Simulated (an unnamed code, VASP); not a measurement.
## Cross-check of FeP between VASP and the unnamed code

Aim: how closely do two programs agree when they are given the same cell, functional and k mesh? The cell comes out of the VASP series on this material, whose earlier steps may have relaxed, scaled or displaced it; both programs get it as it stands.

Main program and level: unnamed code; plane waves, with VASP 6.6.1 beside it; relaxation of cell and atoms at LDA, DFT+U.

### Step 1. The starting structure

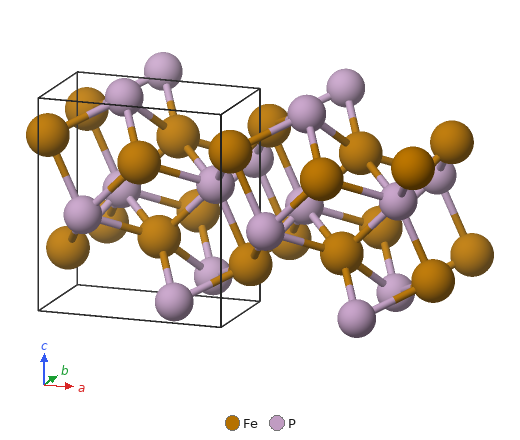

The cell as given, slightly off an axis (iron orange, phosphorus pink). 2×2×1 cells are drawn. Some periodic images of atoms are drawn too.

Structure file:

```
Fe P
1.0
     5.01553    0.00000    0.00000
     0.00000    2.89626    0.00000
     0.00000    0.00000    5.65835
Fe P
4 4
Direct
  0.50183 0.75000 0.29510
  0.49817 0.25000 0.70490
  0.99817 0.25000 0.79510
  0.00183 0.75000 0.20490
  0.30985 0.75000 0.93521
  0.69015 0.25000 0.06479
  0.19015 0.25000 0.43521
  0.80985 0.75000 0.56479
```

### Step 2. VASP: relaxation of cell and atoms, LDA, DFT+U

The relaxed volume is the usual yardstick between codes: its relative difference is about their pressure difference at one cell divided by the bulk modulus.

Lines of VASP's logs that name or quote its potential files are left out.

Input file INCAR:

```
SYSTEM = FeP
PREC = Accurate
ENCUT = 450
EDIFF = 1E-07
NELM = 100
ISMEAR = 1
SIGMA = 0.15
LREAL = .FALSE.
ALGO = Normal
GGA = CA
NBANDS = 34
LDAU = .TRUE.
LDAUTYPE = 2
LDAUL = 2 -1
LDAUU = 5.3 0
LDAUJ = 0 0
LDAUPRINT = 1
LASPH = .TRUE.
LMAXMIX = 4
LORBIT = 11
LWAVE = .FALSE.
LCHARG = .FALSE.
KPAR = 4
IBRION = 2
NSW = 50
ISIF = 3
EDIFFG = -0.002
```

Input file POSCAR:

```
FeP
1.0
    5.0155311405      0.0000000000      0.0000000000
    0.0000000000      2.8962646502      0.0000000000
    0.0000000000      0.0000000000      5.6583464642
Fe P
4 4
Direct
    0.5018262487      0.7500000000      0.2951013970
    0.4981737513      0.2500000000      0.7048986030
    0.9981737513      0.2500000000      0.7951013970
    0.0018262487      0.7500000000      0.2048986030
    0.3098543030      0.7500000000      0.9352055266
    0.6901456970      0.2500000000      0.0647944734
    0.1901456970      0.2500000000      0.4352055266
    0.8098543030      0.7500000000      0.5647944734
```

Input file KPOINTS:

```
Automatic mesh
0
Gamma
8 12 6
0 0 0
```

The projector-augmented-wave data sets are Fe and P (LDA family, release 64).

The run is started by

```bash
$ mpirun -np 4 vasp_std
```

Numbers of over 12 decimals in the logs are rounded to 6 here.

The program printed:

```text
[banner, memory and clock lines left out]
running    4 mpi-ranks, on    1 nodes
 distrk:  each k-point on    1 cores,    4 groups
 distr:  one band on    1 cores,    1 groups

 POSCAR found type information on POSCAR FeP
 POSCAR found :  2 types and       8 ions
 LDA part: xc-table for (Slater(with rela. corr.)+CA(PZ))
 , standard interpolation
 POSCAR, INCAR and KPOINTS ok, starting setup
 FFT: planning ... GRIDC
 FFT: planning ... GRID_SOFT
 FFT: planning ... GRID
 WAVECAR not read
 entering main loop
       N       E                     dE             d eps       ncg     rms          rms(c)
DAV:   1     0.433147197949E+03    0.43315E+03   -0.20248E+04  9520   0.162E+03
DAV:   2    -0.301292976349E+01   -0.43616E+03   -0.42106E+03  9520   0.390E+02
DAV:   3    -0.468727627122E+02   -0.43860E+02   -0.41918E+02 11566   0.148E+02
DAV:   4    -0.493294519208E+02   -0.24567E+01   -0.24204E+01 14118   0.355E+01
DAV:   5    -0.493766448108E+02   -0.47193E-01   -0.47132E-01 14376   0.538E+00    0.393E+01
DAV:   6    -0.511192819051E+02   -0.17426E+01   -0.83287E+01 14384   0.116E+02    0.194E+01
DAV:   7    -0.461840644540E+02    0.49352E+01   -0.45017E+01 13302   0.992E+01    0.162E+01
DAV:   8    -0.460204399438E+02    0.16362E+00   -0.47937E+00 14660   0.203E+01    0.338E+00
DAV:   9    -0.459831234038E+02    0.37317E-01   -0.33841E-01 14984   0.578E+00    0.169E+00
DAV:  10    -0.460414708556E+02   -0.58347E-01   -0.12708E-01 15004   0.309E+00    0.527E-01
DAV:  11    -0.460532817092E+02   -0.11811E-01   -0.40283E-02 12144   0.192E+00    0.429E-01
DAV:  12    -0.460551114940E+02   -0.18298E-02   -0.44627E-03 11286   0.613E-01    0.289E-01
DAV:  13    -0.460571366268E+02   -0.20251E-02   -0.53567E-03 15472   0.636E-01    0.142E-01
DAV:  14    -0.460571561834E+02   -0.19557E-04   -0.12276E-03 11898   0.398E-01    0.496E-02
DAV:  15    -0.460572019608E+02   -0.45777E-04   -0.23925E-04 12216   0.129E-01    0.231E-02
DAV:  16    -0.460572224711E+02   -0.20510E-04   -0.54381E-05 12650   0.577E-02    0.174E-02
DAV:  17    -0.460572278554E+02   -0.53843E-05   -0.17481E-05 12040   0.402E-02    0.913E-03
DAV:  18    -0.460572300684E+02   -0.22131E-05   -0.62498E-06 12590   0.212E-02    0.569E-03
DAV:  19    -0.460572306418E+02   -0.57335E-06   -0.33375E-06 13342   0.151E-02    0.220E-03
DAV:  20    -0.460572307546E+02   -0.11284E-06   -0.70483E-07  9618   0.874E-03    0.161E-03
DAV:  21    -0.460572307866E+02   -0.31997E-07   -0.91330E-08  5344   0.283E-03
   1 F= -.46057231E+02 E0= -.46056895E+02  d E =-.460572E+02
[...]
2 F= -.46057219E+02 E0= -.46056875E+02  d E =0.121415E-04
[...]
3 F= -.46057242E+02 E0= -.46056901E+02  d E =-.110671E-04
[...]
4 F= -.46057241E+02 E0= -.46056902E+02  d E =-.104320E-04
[...]
5 F= -.46057242E+02 E0= -.46056903E+02  d E =-.108625E-04
[...]
6 F= -.46057242E+02 E0= -.46056903E+02  d E =-.110279E-04
[...]
7 F= -.46057242E+02 E0= -.46056903E+02  d E =-.110678E-04
 curvature:  -0.08 expect dE=-0.199E-06 dE for cont linesearch -0.318E-07
 ZBRENT: accuracy reached
 trial: gam=-0.03984 g(F)=  0.859E-06 g(S)=  0.175E-05 ort = 0.493E-05 (trialstep = 0.879E+00)
 search vector abs. value=  0.231E-05
 bond charge predicted
       N       E                     dE             d eps       ncg     rms          rms(c)
DAV:   1    -0.460572443378E+02   -0.24006E-05   -0.20215E-04  9608   0.835E-02    0.987E-03
DAV:   2    -0.460572438332E+02    0.50460E-06   -0.11106E-05 15002   0.407E-02    0.740E-03
DAV:   3    -0.460572433463E+02    0.48687E-06   -0.28422E-06 13202   0.242E-02    0.392E-03
DAV:   4    -0.460572431027E+02    0.24361E-06   -0.68256E-07 11374   0.901E-03    0.890E-04
DAV:   5    -0.460572431071E+02   -0.44265E-08   -0.73980E-08  5064   0.266E-03
   8 F= -.46057243E+02 E0= -.46056904E+02  d E =-.125271E-05
 trial-energy change:   -0.000001  1 .order   -0.000001   -0.000002   -0.000000
 step:   1.0566(harm=  1.0566)  dis= 0.00010  next Energy=   -46.057243 (dE=-0.128E-05)
 reached required accuracy - stopping structural energy minimisation
```

Hardware: 4 MPI ranks of Intel Xeon 6975P-C (Granite Rapids), shared host.

From OUTCAR (step 2):

```text
ion  position               nearest neighbor table
   1  0.502  0.750  0.295-   6 2.17   6 2.17   8 2.17   5 2.25   7 2.27   7 2.27   4 2.56   4 2.56
                             2 2.73   2 2.73
   2  0.498  0.250  0.705-   5 2.17   5 2.17   7 2.17   6 2.25   8 2.27   8 2.27   3 2.56   3 2.56
                             1 2.73   1 2.73
   3  0.998  0.250  0.795-   8 2.17   8 2.17   6 2.17   7 2.25   5 2.27   5 2.27   2 2.56   2 2.56
                             4 2.73   4 2.73
   4  0.002  0.750  0.205-   7 2.17   7 2.17   5 2.17   8 2.25   6 2.27   6 2.27   1 2.56   1 2.56
                             3 2.73   3 2.73
   5  0.310  0.750  0.935-   2 2.17   2 2.17   4 2.17   1 2.25   3 2.27   3 2.27   6 2.50   6 2.50

  LATTYP: Found a simple orthorhombic cell.
 ALAT       =     2.8962646502
 B/A-ratio  =     1.7317240467
 C/A-ratio  =     1.9536703815

 Subroutine GETGRP returns: Found  8 space group operations
 (whereof  2 operations were pure point group operations)

The static configuration has the point symmetry S_2 .
 The point group associated with its full space group is D_2h.

 Found    140 irreducible k-points:

   k-points           NKPTS =    140   k-points in BZ     NKDIM =    140   number of bands    NBANDS=     34

   dimension x,y,z NGX =    36 NGY =   20 NGZ =   40
   dimension x,y,z NGXF=    72 NGYF=   40 NGZF=   80

   ENCUT  =  450.0 eV  33.07 Ry    5.75 a.u.   8.68  5.01  9.79*2*pi/ulx,y,z

   NELECT =      52.0000    total number of electrons

 k-points in reciprocal lattice and weights: Automatic mesh
   0.00000000  0.00000000  0.00000000       0.002
   0.12500000  0.00000000  0.00000000       0.003
   0.25000000  0.00000000  0.00000000       0.003
   0.37500000  0.00000000  0.00000000       0.003
   0.50000000  0.00000000  0.00000000       0.002
   0.00000000  0.08333333  0.00000000       0.003
   0.12500000  0.08333333  0.00000000       0.007
   0.25000000  0.08333333  0.00000000       0.007
   0.37500000  0.08333333  0.00000000       0.007
[...]
-0.0000  0.0000  0.0568  0.7728  0.0544
 -0.0000  0.0000  0.0391  0.0544  0.5302

spin component  2

  0.7994 -0.0825  0.0000 -0.0000 -0.0000
 -0.0825  0.7034  0.0000  0.0000  0.0000
  0.0000  0.0000  0.7113  0.0568  0.0391
 -0.0000  0.0000  0.0568  0.7728  0.0544
 -0.0000  0.0000  0.0391  0.0544  0.5302

 occupancies and eigenvectors

  o =  0.5147  v =  0.0000 -0.0000 -0.1438 -0.1738  0.9742  0.0000  0.0000  0.0000  0.0000  0.0000      0.0000  0.0000  0.0000  0.0000  0.0000  0.0000  0.0000  0.0000  0.0000  0.0000
  o =  0.5147  v =  0.0000  0.0000  0.0000  0.0000  0.0000  0.0000 -0.0000 -0.1438 -0.1738  0.9742      0.0000  0.0000  0.0000  0.0000  0.0000  0.0000  0.0000  0.0000  0.0000  0.0000
  o =  0.6559  v =  0.0000  0.0000  0.0000  0.0000  0.0000  0.4986  0.8668 -0.0000  0.0000  0.0000      0.0000  0.0000  0.0000  0.0000  0.0000  0.0000  0.0000  0.0000  0.0000  0.0000
  o =  0.6559  v =  0.4986  0.8668 -0.0000  0.0000  0.0000  0.0000  0.0000  0.0000  0.0000  0.0000      0.0000  0.0000  0.0000  0.0000  0.0000  0.0000  0.0000  0.0000  0.0000  0.0000
  o =  0.6776  v =  0.0000 -0.0000 -0.8502  0.5255 -0.0317  0.0000  0.0000  0.0000  0.0000  0.0000      0.0000  0.0000  0.0000  0.0000  0.0000  0.0000  0.0000  0.0000  0.0000  0.0000
  o =  0.6776  v =  0.0000  0.0000  0.0000  0.0000  0.0000  0.0000 -0.0000 -0.8502  0.5255 -0.0317      0.0000  0.0000  0.0000  0.0000  0.0000  0.0000  0.0000  0.0000  0.0000  0.0000
  o =  0.8219  v =  0.0000 -0.0000  0.5065  0.8328  0.2234  0.0000  0.0000  0.0000  0.0000  0.0000      0.0000  0.0000  0.0000  0.0000  0.0000  0.0000  0.0000  0.0000  0.0000  0.0000
  o =  0.8219  v =  0.0000  0.0000  0.0000  0.0000  0.0000  0.0000 -0.0000  0.5065  0.8328  0.2234      0.0000  0.0000  0.0000  0.0000  0.0000  0.0000  0.0000  0.0000  0.0000  0.0000
  o =  0.8468  v = -0.8668  0.4986 -0.0000  0.0000  0.0000  0.0000  0.0000  0.0000  0.0000  0.0000      0.0000  0.0000  0.0000  0.0000  0.0000  0.0000  0.0000  0.0000  0.0000  0.0000
  o =  0.8468  v =  0.0000  0.0000  0.0000  0.0000  0.0000 -0.8668  0.4986 -0.0000  0.0000  0.0000      0.0000  0.0000  0.0000  0.0000  0.0000  0.0000  0.0000  0.0000  0.0000  0.0000

atom =   4  type =  1  l = 2

 onsite density matrix

spin component  1

  0.7994 -0.0825  0.0000 -0.0000  0.0000
 -0.0825  0.7034  0.0000 -0.0000  0.0000
  0.0000  0.0000  0.7113  0.0568  0.0391
 -0.0000 -0.0000  0.0568  0.7728  0.0544
  0.0000  0.0000  0.0391  0.0544  0.5302

spin component  2

 occupancies and eigenvectors

  o =  0.5147  v =  0.0000 -0.0000 -0.1438 -0.1738  0.9742  0.0000  0.0000  0.0000  0.0000  0.0000      0.0000  0.0000  0.0000  0.0000  0.0000  0.0000  0.0000  0.0000  0.0000  0.0000
  o =  0.5147  v =  0.0000  0.0000  0.0000  0.0000  0.0000  0.0000 -0.0000 -0.1438 -0.1738  0.9742      0.0000  0.0000  0.0000  0.0000  0.0000  0.0000  0.0000  0.0000  0.0000  0.0000
  o =  0.6559  v =  0.0000  0.0000  0.0000  0.0000  0.0000  0.4986  0.8668 -0.0000  0.0000 -0.0000      0.0000  0.0000  0.0000  0.0000  0.0000  0.0000  0.0000  0.0000  0.0000  0.0000
  o =  0.6559  v =  0.4986  0.8668 -0.0000  0.0000 -0.0000  0.0000  0.0000  0.0000  0.0000  0.0000      0.0000  0.0000  0.0000  0.0000  0.0000  0.0000  0.0000  0.0000  0.0000  0.0000
  o =  0.6776  v =  0.0000  0.0000  0.0000  0.0000  0.0000  0.0000  0.0000  0.8502 -0.5255  0.0317      0.0000  0.0000  0.0000  0.0000  0.0000  0.0000  0.0000  0.0000  0.0000  0.0000
  o =  0.6776  v =  0.0000  0.0000  0.8502 -0.5255  0.0317  0.0000  0.0000  0.0000  0.0000  0.0000      0.0000  0.0000  0.0000  0.0000  0.0000  0.0000  0.0000  0.0000  0.0000  0.0000
  o =  0.8219  v =  0.0000 -0.0000 -0.5065 -0.8328 -0.2234  0.0000  0.0000  0.0000  0.0000  0.0000      0.0000  0.0000  0.0000  0.0000  0.0000  0.0000  0.0000  0.0000  0.0000  0.0000
  o =  0.8219  v =  0.0000  0.0000  0.0000  0.0000  0.0000  0.0000 -0.0000 -0.5065 -0.8328 -0.2234      0.0000  0.0000  0.0000  0.0000  0.0000  0.0000  0.0000  0.0000  0.0000  0.0000
  o =  0.8468  v = -0.8668  0.4986 -0.0000  0.0000 -0.0000  0.0000  0.0000  0.0000  0.0000  0.0000      0.0000  0.0000  0.0000  0.0000  0.0000  0.0000  0.0000  0.0000  0.0000  0.0000
  o =  0.8468  v =  0.0000  0.0000  0.0000  0.0000  0.0000 -0.8668  0.4986 -0.0000  0.0000 -0.0000      0.0000  0.0000  0.0000  0.0000  0.0000  0.0000  0.0000  0.0000  0.0000  0.0000

 average (electrostatic) potential at core
       1 -38.4988       2 -38.4988       3 -38.4988       4 -38.4988       5 -79.9032
       6 -79.9032       7 -79.9032       8 -79.9032

 E-fermi :  10.5104

 k-point     1 :       0.0000    0.0000    0.0000
  band No.  band energies     occupation
    ...
     23       9.2090      2.00000
     24       9.2319      2.00000
     25       9.3639      2.00000
     26       9.6165      2.00000
     27      10.2965      2.06159
     28      11.4343     -0.00000
     29      12.3317     -0.00000
     30      12.7487     -0.00000
     31      14.1972      0.00000
     32      14.3101      0.00000
    ...

 k-point     2 :       0.1250    0.0000    0.0000
  band No.  band energies     occupation
    ...
     22       9.0282      2.00000
     23       9.0414      2.00000
     24       9.2448      2.00000
     25       9.4040      2.00000
     26       9.6600      2.00000
     27      10.5756      0.33509
     28      11.4346     -0.00000
     29      12.4219     -0.00000
     30      12.8766     -0.00000
     31      13.9176      0.00000
    ...

 k-point     3 :       0.2500    0.0000    0.0000
  band No.  band energies     occupation
    ...
     22       8.7155      2.00000
     23       9.1622      2.00000
     24       9.2812      2.00000
     25       9.4404      2.00000
     26       9.7112      2.00000
     27      11.1864     -0.00000
     28      11.4636     -0.00000
     29      12.6424     -0.00000
     30      13.2574     -0.00000
     31      13.2981     -0.00000
    ...

 k-point     4 :       0.3750    0.0000    0.0000
  band No.  band energies     occupation
    ...
     22       8.4461      2.00000
     23       9.3334      2.00000
     24       9.3354      2.00000
     25       9.4312      2.00000
     26       9.6654      2.00000
     27      11.5828     -0.00000
     28      11.9319     -0.00000
     29      12.3707     -0.00000
     30      13.2824     -0.00000
     31      13.5053     -0.00000
    ...

 k-point     5 :       0.5000    0.0000    0.0000
  band No.  band energies     occupation
    ...
     22       8.1919      2.00000
     23       9.3890      2.00000
     24       9.3890      2.00000
     25       9.5213      2.00000
     26       9.5213      2.00000
     27      11.8675     -0.00000
     28      11.8675     -0.00000
     29      12.7288     -0.00000
     30      12.7288     -0.00000
     31      13.7688      0.00000
    ...

 k-point     6 :       0.0000    0.0833    0.0000
  band No.  band energies     occupation
    ...
     23       9.1612      2.00000
     24       9.2667      2.00000
     25       9.5240      2.00000
     26       9.6273      2.00000
     27      10.2255      2.02187
     28      11.4516     -0.00000
     29      12.3591     -0.00000
     30      12.7610     -0.00000
     31      13.5917      0.00000
     32      14.0205      0.00000
    ...

  Total        0.0022352     -0.0037281      0.0017124      0.0000000      0.0000000      0.0000000
  in kB        0.0435875     -0.0727017      0.0333933      0.0000000      0.0000000      0.0000000
  external PRESSURE =       0.0014264 kB  Pullay stress =       0.0000000 kB

  energy-cutoff  :      450.00
  volume of cell :       82.16
      direct lattice vectors                 reciprocal lattice vectors
     5.014947186 -0.000000000  0.000000000     0.199403895  0.000000000  0.000000000
    -0.000000000  2.895619842  0.000000000     0.000000000  0.345349201  0.000000000
     0.000000000  0.000000000  5.657838971     0.000000000  0.000000000  0.176745928

 POSITION                                       TOTAL-FORCE (eV/Angst)
 -----------------------------------------------------------------------------------
      2.51664      2.17171      1.66973        -0.000043      0.000000     -0.000061
      2.49831      0.72390      3.98811         0.000043     -0.000000      0.000061
      5.00579      0.72390      4.49865         0.000043     -0.000000     -0.000061
      0.00916      2.17171      1.15919        -0.000043      0.000000      0.000061
      1.55392      2.17171      5.29124         0.000103     -0.000000      0.000207
      3.46103      0.72390      0.36660        -0.000103      0.000000     -0.000207
      0.95356      0.72390      2.46232        -0.000103      0.000000      0.000207
      4.06139      2.17171      3.19551         0.000103     -0.000000     -0.000207
 -----------------------------------------------------------------------------------
    total drift:                                0.000000     -0.000000      0.000000

  FREE ENERGIE OF THE ION-ELECTRON SYSTEM (eV)
  ---------------------------------------------------
  free  energy   TOTEN  =       -46.0572431071 eV

  energy  without entropy=      -46.0562270630  energy(sigma->0) =      -46.05690443

 reached required accuracy - stopping structural energy minimisation

 total charge
# of ion       s       p       d       tot
------------------------------------------
    1        0.473   0.745   6.981   8.200
    2        0.473   0.745   6.981   8.200
    3        0.473   0.745   6.981   8.200
    4        0.473   0.745   6.981   8.200
    5        1.019   1.476   0.000   2.496
    6        1.019   1.476   0.000   2.496
    7        1.019   1.476   0.000   2.496
    8        1.019   1.476   0.000   2.496
--------------------------------------------------
tot          5.970   8.886  27.926  42.782
```

(Continued in part 2 of 2.)

[Lines on the potential files, build, host, timing and source positions are cut from VASP's logs without a mark.]

[Logs are printed without paths, hosts, clocks, repeated set-up lines and the standing remarks that a program may print on its own settings, such as how far it seeks lower states.]

[Hosts, paths, dates, database ids (printed as entryN), source tags and the programs' standing remarks are cut or masked in the printed files.]
